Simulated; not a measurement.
# AlGa3N4: single-point calculation

AlGa3N4 (Pm, 8 atoms in the cell), computed with DFT r2SCAN, scalar-relativistic, plane waves, PAW, no spin polarisation.

The structure derives from a Materials Project entry. It belongs to a series of runs on one base structure; here: the database's cell and atoms. Figures and captions count atoms from 1; the log counts them from 0 in places.

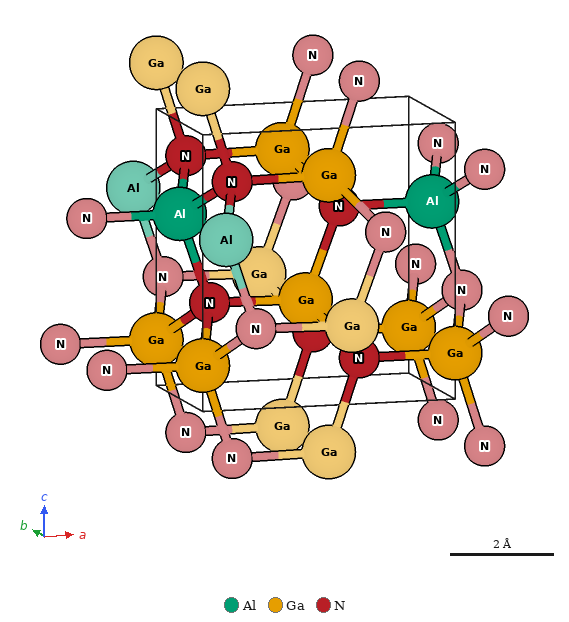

Figure 1. The structure (ball-and-stick view of the cell of the calculation, seen slightly off an axis; neighbours outside the cell are drawn fainter). An atom can appear more than once, as a periodic image. Near neighbours in the periodic cell (some may lie outside the picture): Al has 4 N at 1.89 to 1.90 Å; Ga has 4 N at 1.94 to 1.97 Å; N has 1 Al at 1.89 Å and 3 Ga at 1.95 to 1.96 Å; N has 2 Al at 1.90 Å and 2 Ga at 1.96 to 1.97 Å; N has 4 Ga at 1.94 to 1.95 Å.

**The input**
```yaml
crystal:
  lattice:
    - [5.1455897724, 0.0, 0.0]
    - [0.0, 3.16707762, 0.0]
    - [-0.0037175149, 0.0, 5.4836534091]
  atoms:
    - { symbol: Al, position: [0.00050108, 0.5, 0.6673044] }
    - { symbol: Ga, position: [0.49913931, 0.5, 0.33514653] }
    - { symbol: Ga, position: [0.49913488, 0.0, 0.83132616] }
    - { symbol: Ga, position: [0.99990822, 0.0, 0.16624089] }
    - { symbol: "N", position: [0.11923844, 0.5, 0.34129715] }
    - { symbol: "N", position: [0.11682905, 0.0, 0.82526452] }
    - { symbol: "N", position: [0.62024701, 0.0, 0.16615093] }
    - { symbol: "N", position: [0.63260202, 0.5, 0.66727042] }
basis:
  ecutwfc: 500
kpoints:
  mp_grid: { grid: [6, 8, 4] }
hamiltonian:
  xc: r2scan
scf:
  occupations: { method: gaussian, width: 0.02 }
output:
  forces: true
  stress: true
  eigenvalues: true
  populations: true
```

Machine: 2 threads of Intel Xeon (Granite Rapids), 32 GiB of memory available, shared host.

Run as:
```bash
dft run input.yaml --threads 2 --pin off --max-ram 5120MiB --backend cpu --events-out ev --progress --plain --runs-dir out
```

**What the program printed**
```
Engine: dft, x86_64-unknown-linux-gnu
Pseudopotentials: kind: paw
Pseudopotential: Al, paw, valence charge 3, recommended cutoff 500 eV (meta_gga), Al.paw
Pseudopotential: Ga, paw, valence charge 13, recommended cutoff 500 eV (meta_gga), Ga.paw
Pseudopotential: N, paw, valence charge 5, recommended cutoff 500 eV (meta_gga), N.paw
Functional definition: r2SCAN
  parameter k0 = 0.174
  parameter k1 = 0.065
  parameter a1 = 4.9479
  exchange = r2scan_x(k0 = k0, k1 = k1, a1 = a1)
  correlation = r2scan_c
Crystal: 8 atoms, lattice volume = 89.364 Å³
Basis set: ecut = 500 eV, 2243 PW (Γ), exchange–correlation on 160×96×160 points (64 copies of the dense FFT grid, shifted against one another)
Bands: 39, of which v1, the nominal top of the filled ones, is band 31 counted from 1 (30 counted from 0)
Symmetry: 2 space group operations
Space group: Pm (ITA 6), of the structure as read, at distance tolerance 4.5e-5 Å
k-points: 70 of 192 (time reversal used)
Non-local potential: Al, projectors of the file, l = 0: 2, l = 1: 2, l = 2: 1
Non-local potential: Ga, projectors of the file, l = 0: 2, l = 1: 2, l = 2: 3, l = 3: 1
Non-local potential: N, projectors of the file, l = 0: 2, l = 1: 2, l = 2: 1
PAW form: soft (Blöchl's): semilocal exchange-correlation on the pseudo side does not see the compensation charge
PAW frozen core: Al, regenerated for the run's functional (the file was generated under x = pbe(κ = 0.804, μ = 0.2195149727645171), c = pbe(β = 0.06672455060314922))
PAW frozen core: Ga, regenerated for the run's functional (the file was generated under x = pbe(κ = 0.804, μ = 0.2195149727645171), c = pbe(β = 0.06672455060314922))
PAW frozen core: N, regenerated for the run's functional (the file was generated under x = pbe(κ = 0.804, μ = 0.2195149727645171), c = pbe(β = 0.06672455060314922))
PAW one-centre angular grid: Al, 302 points (default); XC on 160 Gauss nodes
PAW one-centre angular grid: Ga, 590 points (default); XC on 160 Gauss nodes
PAW one-centre angular grid: N, 302 points (default); XC on 160 Gauss nodes
Initial density: superposition of atomic densities (neutral atoms: chi_scale 0, normalization atom), corrected by the library's trained network
Initial wavefunctions: pseudopotential atomic-orbital guess
Functional: x = r2scan, c = r2scan; τ floored in thin density (d = 2e-4 eV/Å³)
SCF iter   1: F=—  HF=-13457.455398 eV  |F-HF|=—  |Δ(HF+E_count)|=         —  Δρ=1.12e-2  dr2=5.17e-2  dr2_τ=4.35e-1  ethr=1.77e-3  ⟨swp⟩=6.4  Hψ=11091  notcnv=0  defer=2
preconditioner: auto → Resta (q_TF=auto, 2.567 Å⁻¹)  ε∞=4.2  [insulator: Δε(μ)=2.819 eV  Ē_g=17.271 eV  σ=0.020 eV  W_gap=1.00  n_scr=22 (ndim 8)  ℏωp=30.9 eV  f_vac=0.000  D(μ)=0.00/eV (n_scr^D=0)  ε∞_Penn≈4.2]
SCF iter   2: F=—  HF=-13457.618391 eV  |F-HF|=—  |Δ(HF+E_count)|=   1.63e-1  Δρ=5.57e-3  dr2=1.93e-2  dr2_τ=4.98e-4  ethr=8.34e-5  ⟨swp⟩=3.0  Hψ=6160  notcnv=0  defer=209
SCF iter   3: F=—  HF=-13457.616512 eV  |F-HF|=—  |Δ(HF+E_count)|=   1.88e-3  Δρ=3.42e-3  dr2=5.11e-3  dr2_τ=2.09e-4  ethr=3.11e-5  ⟨swp⟩=2.9  Hψ=4743  notcnv=0  defer=209
SCF iter   4: F=—  HF=-13457.616191 eV  |F-HF|=—  |Δ(HF+E_count)|=   3.20e-4  Δρ=3.10e-4  dr2=7.27e-5  dr2_τ=2.74e-5  ethr=8.24e-6  ⟨swp⟩=2.7  Hψ=4601  notcnv=0  defer=209
SCF iter   5: F=—  HF=-13457.616221 eV  |F-HF|=—  |Δ(HF+E_count)|=   2.93e-5  Δρ=1.58e-4  dr2=1.39e-5  dr2_τ=1.72e-6  ethr=1.17e-7  ⟨swp⟩=2.0  Hψ=4673  notcnv=0  defer=209
SCF iter   6: F=—  HF=-13457.616227 eV  |F-HF|=—  |Δ(HF+E_count)|=   6.14e-6  Δρ=6.41e-5  dr2=4.28e-6  dr2_τ=5.68e-7  ethr=2.24e-8  ⟨swp⟩=2.0  Hψ=4670  notcnv=0  defer=209
SCF iter   7: F=—  HF=-13457.616226 eV  |F-HF|=—  |Δ(HF+E_count)|=   8.14e-7  Δρ=1.57e-5  dr2=2.25e-7  dr2_τ=1.84e-8  ethr=6.90e-9  ⟨swp⟩=2.0  Hψ=3417  notcnv=0  defer=209
SCF iter   8: F=-13457.616226 eV  HF=-13457.616226 eV  |F-HF|=5.16e-8  |Δ(HF+E_count)|=   4.72e-8  Δρ=9.28e-6  dr2=8.20e-8  dr2_τ=4.27e-9  ethr=1.61e-10  ⟨swp⟩=9.8  Hψ=11785  notcnv=0
SCF 1 converged in 8 iterations: F = -13457.616226 eV  dr2 = 8.20e-8
  greatest PAW one-centre occupation: 0.995 electrons in one spin orbital (limit 2), on the Ga atom at site 3 (counted from 0), in its partial waves of l = 2
SCF converged after 8 iterations
Free energy (F): -13457.616226 eV
Harris-Foulkes:  -13457.616226 eV  (|F-HF|=5.16e-8)
Internal energy: -13457.616226 eV  (E = F + TS)
E sigma→0 (E₀):  -13457.616226 eV
Fermi energy:    10.276094 eV
--- Per-component energies (eV) ---
  E_band       = -48.102697
  E_kinetic    = 901.462705
  E_local      = -6619.348345  (includes V_loc(G=0)·N_el)
  E_nonlocal   = 1483.738215
  E_hartree    = 3043.484497
  E_xc         = -463.962653
  E_vxc        = -549.771089  (∫ρ·V_xc dr)
  E_paw        = -7014.685278  (= ΣΔE_a)
  E_vpaw       = -1381.071711  (= ΣTr[D̂ρ^β])
  E_aug_tail   = -0.000047  (compensation charges beyond the density's cutoff)
  E_vtau       = 29.910934  (kinetic-family band-sum trace: ∫τ·v_τ [+ j·A + Jᵃ·Aᵃ] dr)
  E_ewald      = -4786.167745
  E_core_change = -2.137576  (= ΣΔE_core)
  E_smearing   = -0.000000  (= −TS)
  E_closure    = -0.000000  (closes the sum)
  Σ components = -13457.616226   (vs F -13457.616226, Δ=0.00e0)
--- Forces (eV/Å), atoms counted from 1 ---
  atom   1  Al     0.00309376     0.00000000     0.00450792
  atom   2  Ga     0.00623176     0.00000000     0.00742976
  atom   3  Ga     0.01150116     0.00000000    -0.00594990
  atom   4  Ga     0.00137950     0.00000000    -0.00227730
  atom   5  N      0.02955564     0.00000000    -0.08906446
  atom   6  N      0.06376001     0.00000000     0.08539417
  atom   7  N     -0.01285866     0.00000000    -0.00232207
  atom   8  N     -0.10283984     0.00000000     0.00228438
  max |Σ_I F_I| component: 1.77e-4 eV/Å
--- Stress (GPa, compression-positive) ---
       -0.711629       0.000000      -0.010421
        0.000000      -0.737653       0.000000
       -0.010486       0.000000      -0.755463
  P = ⅓ Tr σ = -0.7349 GPa (-7.349 kbar)
--- Band table (eV; the first three rows and the last of 70) ---
  k-point 0: bands = ["-7.7501", "-6.7798", "-6.5736", "-6.2757", "-4.8635", "-4.8620", "-4.8452", "-4.7999", "-4.7473", "-4.7040", "-4.6930", "-4.6479", "-4.5973", "-4.5424", "-4.5413", "-4.4857", "-3.7728", "-3.6815", "-3.1361", "1.8951", "2.5490", "3.7909", "4.7678", "6.1769", "6.6833", "7.6718", "7.7822", "7.9937", "8.7546", "8.8136", "8.8478", "11.7044", "14.1067", "14.7121", "15.1986", "15.9369", "18.6955", "19.3020", "19.6596"]
  k-point 1: bands = ["-7.5932", "-6.8638", "-6.5794", "-6.3011", "-4.8607", "-4.8471", "-4.8097", "-4.7877", "-4.7451", "-4.7083", "-4.6972", "-4.6478", "-4.6052", "-4.5635", "-4.5514", "-4.4938", "-4.1926", "-3.5718", "-3.0790", "2.1374", "3.0307", "3.9715", "4.6251", "6.3699", "6.8070", "7.3152", "7.4721", "7.7510", "8.0328", "8.6358", "8.7261", "12.6761", "14.6900", "14.9396", "15.5185", "16.1484", "18.2159", "18.8075", "19.1399"]
  k-point 2: bands = ["-7.2647", "-7.1448", "-6.5637", "-6.3270", "-4.8548", "-4.8360", "-4.7591", "-4.7556", "-4.7253", "-4.7085", "-4.6799", "-4.6530", "-4.6173", "-4.5759", "-4.5636", "-4.5541", "-4.4988", "-3.4525", "-3.1605", "2.6790", "2.9157", "4.7272", "5.0286", "5.8248", "6.2926", "6.7823", "7.0008", "8.0509", "8.2166", "8.2703", "8.5139", "13.9650", "14.1561", "15.6382", "16.0255", "16.9365", "17.3222", "17.9908", "18.7395"]
  k-point 69: bands = ["-6.7251", "-6.5510", "-6.4612", "-6.0839", "-4.8331", "-4.8025", "-4.7271", "-4.7222", "-4.6924", "-4.6794", "-4.6400", "-4.6008", "-4.5863", "-4.5084", "-4.4951", "-3.9273", "-3.4715", "-3.3864", "-3.2505", "2.1305", "2.2497", "2.2863", "2.9821", "6.7094", "6.8375", "6.9730", "6.9795", "7.0459", "7.1008", "7.1751", "7.1849", "13.8180", "13.8700", "13.9212", "14.3488", "16.7187", "17.4334", "17.6152", "18.6377"]
--- Löwdin populations: 8 sites ---
  site symbol       q [e]
     0     Al      1.8276
     1     Ga     12.1801
     2     Ga     12.1870
     3     Ga     12.1843
     4      N      5.8576
     5      N      5.9250
     6      N      5.7869
     7      N      5.8599
  spilling = 0.003091 (of n_electrons = 62.000000)
```

**File populations.tsv**
```
# site	symbol	l	j	q
# orbitals = lowdin
# n_electrons = 62.000000
# spilling = 0.003091
0	Al	0_3S	-	0.547945
0	Al	1_3P	-	1.279634
1	Ga	0_4S	-	0.789846
1	Ga	1_4P	-	1.410822
1	Ga	2_3D	-	9.979444
2	Ga	0_4S	-	0.791127
2	Ga	1_4P	-	1.415958
2	Ga	2_3D	-	9.979910
3	Ga	0_4S	-	0.792740
3	Ga	1_4P	-	1.411318
3	Ga	2_3D	-	9.980200
4	N	0_2S	-	1.414811
4	N	1_2P	-	4.442769
5	N	0_2S	-	1.416114
5	N	1_2P	-	4.508903
6	N	0_2S	-	1.412614
6	N	1_2P	-	4.374243
7	N	0_2S	-	1.413048
7	N	1_2P	-	4.446893
```

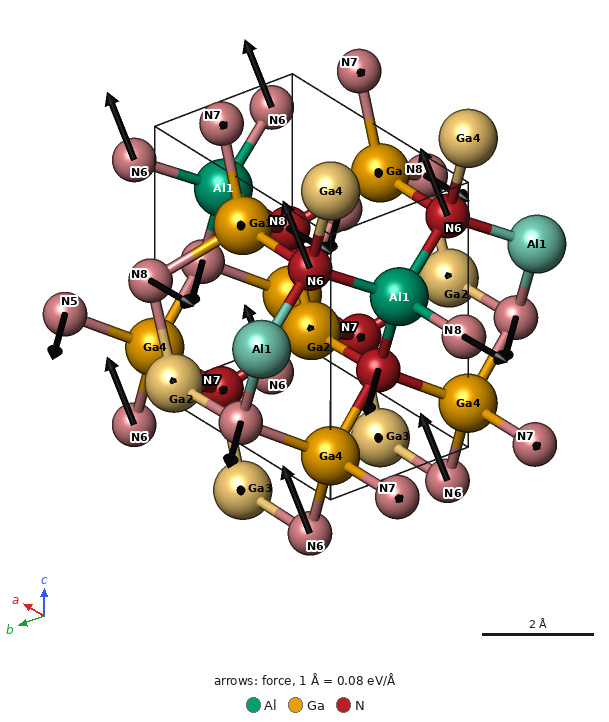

Figure 2. Forces on the atoms as black arrows (ball-and-stick view of the cell of the calculation, seen at an oblique angle; neighbours outside the cell are drawn fainter; atoms are numbered from 1 in the order of the input); the smallest are left out. The largest act on N6 (0.11 eV/Å); N8 (0.10 eV/Å); N5 (0.09 eV/Å). The geometry is not a stationary point of this energy.

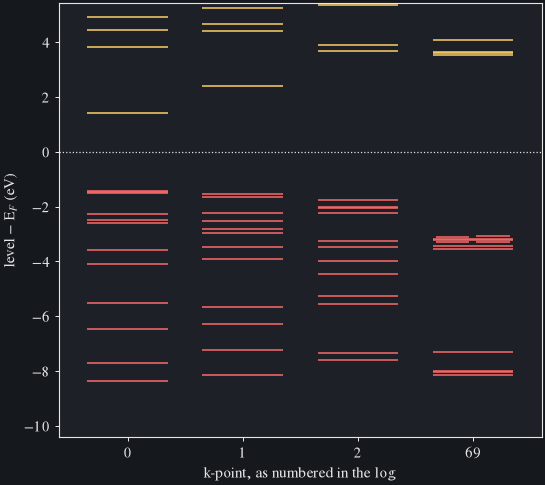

Figure 3. Kohn–Sham levels near the Fermi level (dotted) at the few k-points that the log prints; levels within 0.02 eV of each other stand side by side. Among these points the highest filled and lowest empty levels are 2.86 eV apart, which is the gap on the mesh.

**Summary**

| quantity | value |
| --- | --- |
| outcome | converged |
| space group (tolerance 0.01 Å) | Pm (6) |
| electrons treated | 62 |
| free energy | −13457.6162 eV |
| Fermi energy | 10.276 eV |
| gap on the k-point mesh | 2.86 eV |
| pressure | −0.73 GPa |
| largest force (length of the vector) | 0.107 eV/Å |
| wall time | 16 s (CPU time 31 s) |
| peak memory | 0.66 GiB |
